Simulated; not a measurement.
# Run report: InCl, geometry relaxation

InCl, computed with RKS PBE0-D4/def2-TZVP.

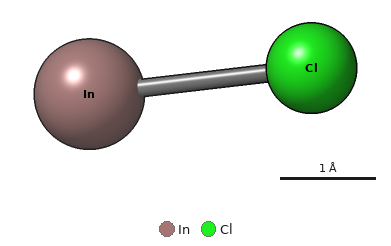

**Figure 1.** The input geometry (ball-and-stick view, seen at a tilt). Sticks mark near contacts. Bond lengths as drawn: Cl–In 2.50 Å.

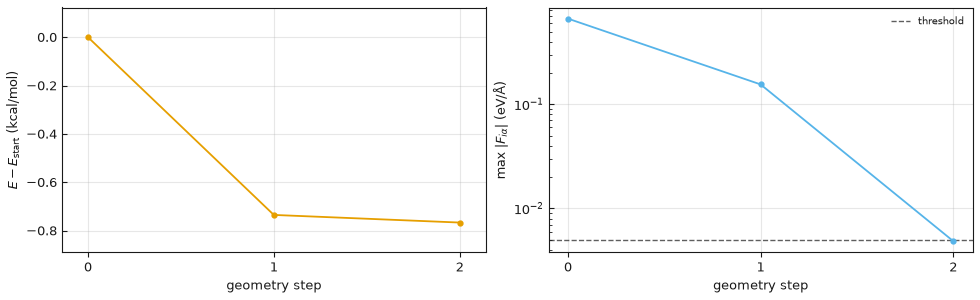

**Figure 2.** Progress of the relaxation, step by step (the first geometry is step 0 here and step 1 in the log).

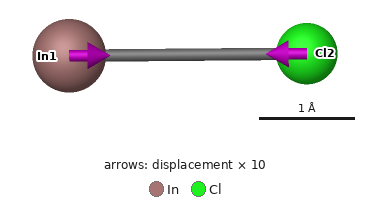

**Figure 3.** The starting structure with the displacements as pink arrows, magnified 10 times (ball-and-stick view, seen at a tilt). The two geometries are laid on each other by the best rigid fit. The largest moves after the best rigid fit, 0.044 Å, are those of In1 and Cl2. By element the largest moves are In 0.044 Å, Cl 0.044 Å. Among the contacts that change: In1–Cl2 2.501 → 2.414 Å. Over 2 geometry steps the energy falls by 0.77 kcal/mol. Largest force component: 0.67 eV/Å at the start, 0.0049 eV/Å at the end. (Atoms are counted from 1 in the order of the input.)

The input and output of the run follow.

## The input
```yaml
crystal:
  periodic: [false, false, false]
  atoms:
    - {symbol: In, position_ang: [1.500445, 0.383422, -1.041900]}
    - {symbol: Cl, position_ang: [-0.836612, -0.435532, -1.394465]}
basis:
  gaussian: {orbitals: def2-TZVP}
hamiltonian: {xc: pbe0, dispersion: d4}
relax: {f_tol: 0.005, max_steps: 200}
```

Launched with:
```bash
dft run in.yaml --threads 2 --pin off --events-out ev --progress --plain --max-ram 4352MiB
```

## Log
```
Functional definition: PBE0
  name "PBE0"
  cite "Adamo & Barone, J. Chem. Phys. 110, 6158 (1999) doi:10.1063/1.478522"
  cite "Perdew, Burke & Ernzerhof, Phys. Rev. Lett. 77, 3865 (1996) doi:10.1103/PhysRevLett.77.3865"
  parent pbe
  parameter a = 0.25
  parameter kappa = 0.804
  parameter beta = 0.06672455060314922
  exchange = (1 - a)*pbe_x(kappa = kappa, mu = beta*pi^2/3) + a*exact_x
  correlation = pbe_c(beta = beta)
749 factors; their error is unknown
mean field evaluation 1: about -17693.5474 eV, gradient 2.0e1 eV
mean field evaluation 2: about -17690.4016 eV, gradient 4.0e1 eV
mean field evaluation 4: about -17694.8772 eV, gradient 1.2e0 eV
mean field evaluation 8: about -17694.9744 eV, gradient 6.0e-2 eV
mean field -17694.97441032 eV, -650.2783154950 hartree, gradient 1.7e-5 eV, S^2 0.000000; 0 other end points of the search recorded, 0 dependent functions left out
the calculation of the forces begins
reference -17694.97443804 eV, -650.2783165134 hartree; 19, 19 occupied and 68, 68 virtual orbitals, 749 factors
relax step   1: F+E_penalty+E_count = -17695.01142730 eV  Δ(F+E_penalty+E_count) = +0.000e0 eV  max|allowed force component| = 6.673e-1 eV/Å  Δτ_max = 0.0000 Å  (26 SCF iters, accepted)
these checks for a lower state are left out or cut short: starts, cluster_reference, orbital_swaps, neighbouring_geometries, increment
749 factors; their error is unknown
mean field evaluation 16: about -17694.8937 eV, gradient 8.7e0 eV
mean field -17695.00614077 eV, -650.2794815675 hartree, gradient 1.1e-5 eV, S^2 0.000000; 0 other end points of the search recorded, 0 dependent functions left out
the calculation of the forces begins
reference -17695.00616778 eV, -650.2794825600 hartree; 19, 19 occupied and 68, 68 virtual orbitals, 749 factors
relax step   2: F+E_penalty+E_count = -17695.04331134 eV  Δ(F+E_penalty+E_count) = -3.188e-2 eV  max|allowed force component| = 1.556e-1 eV/Å  Δτ_max = 0.0522 Å  (30 SCF iters, accepted)
these checks for a lower state are left out or cut short: starts, cluster_reference, orbital_swaps, neighbouring_geometries, increment
749 factors; their error is unknown
mean field -17695.00753272 eV, -650.2795327207 hartree, gradient 1.6e-5 eV, S^2 0.000000; 0 other end points of the search recorded, 0 dependent functions left out
the calculation of the forces begins
reference -17695.00755985 eV, -650.2795337176 hartree; 19, 19 occupied and 68, 68 virtual orbitals, 749 factors
relax step   3: F+E_penalty+E_count = -17695.04467964 eV  Δ(F+E_penalty+E_count) = -1.368e-3 eV  max|allowed force component| = 4.852e-3 eV/Å  Δτ_max = 0.0086 Å  (31 SCF iters, accepted)
749 factors; their error is unknown
mean field evaluation 32: about -17694.9153 eV, gradient 2.0e-1 eV
mean field -17695.00753272 eV, -650.2795327207 hartree, gradient 1.6e-5 eV, S^2 0.000000; 1 other end points of the search recorded, 0 dependent functions left out
the calculation of the forces begins
reference -17695.00755985 eV, -650.2795337176 hartree; 19, 19 occupied and 68, 68 virtual orbitals, 749 factors
Total energy: -17695.04470676 eV, -650.2808988414 hartree
Atom 0 at     1.459658     0.369129    -1.048053 Å, force    -0.004852    -0.001700    -0.000732 eV/Å
Atom 1 at    -0.795825    -0.421239    -1.388312 Å, force     0.004852     0.001700     0.000732 eV/Å
Dipole moment:     0.676615     0.237100     0.102073 e Å
```

## Trajectory as extended XYZ (Å, eV, eV/Å), 3 frames, from step=1 to step=3
```
2
Properties=species:S:1:pos:R:3:forces:R:3 step=1 energy=-17695.01143
In    1.5004    0.3834   -1.0419   -0.6673  -0.2338  -0.1007
Cl   -0.8366   -0.4355   -1.3945    0.6673   0.2338   0.1007
2
Properties=species:S:1:pos:R:3:forces:R:3 step=2 energy=-17695.04331
In    1.4516    0.3663   -1.0493    0.1556   0.0545   0.0235
Cl   -0.7878   -0.4184   -1.3871   -0.1556  -0.0545  -0.0235
2
Properties=species:S:1:pos:R:3:forces:R:3 step=3 energy=-17695.04468
In    1.4597    0.3691   -1.0481   -0.0049  -0.0017  -0.0007
Cl   -0.7958   -0.4212   -1.3883    0.0049   0.0017   0.0007
```

## Results in brief

```csv
quantity,value
outcome,converged
total energy,−17695.0447 eV
mean-field energy,−17695.0076 eV
dispersion energy,−0.0371 eV
SCF solution under orbital rotations,stable
largest force (length of the vector) at the end,0.005 eV/Å
dipole moment,3.48 D
hardware,"2 threads of Arm Neoverse V2, 108 GiB of memory available, shared host"
wall time,4.8 s (CPU time 8.8 s)
peak memory,0.35 GiB
```
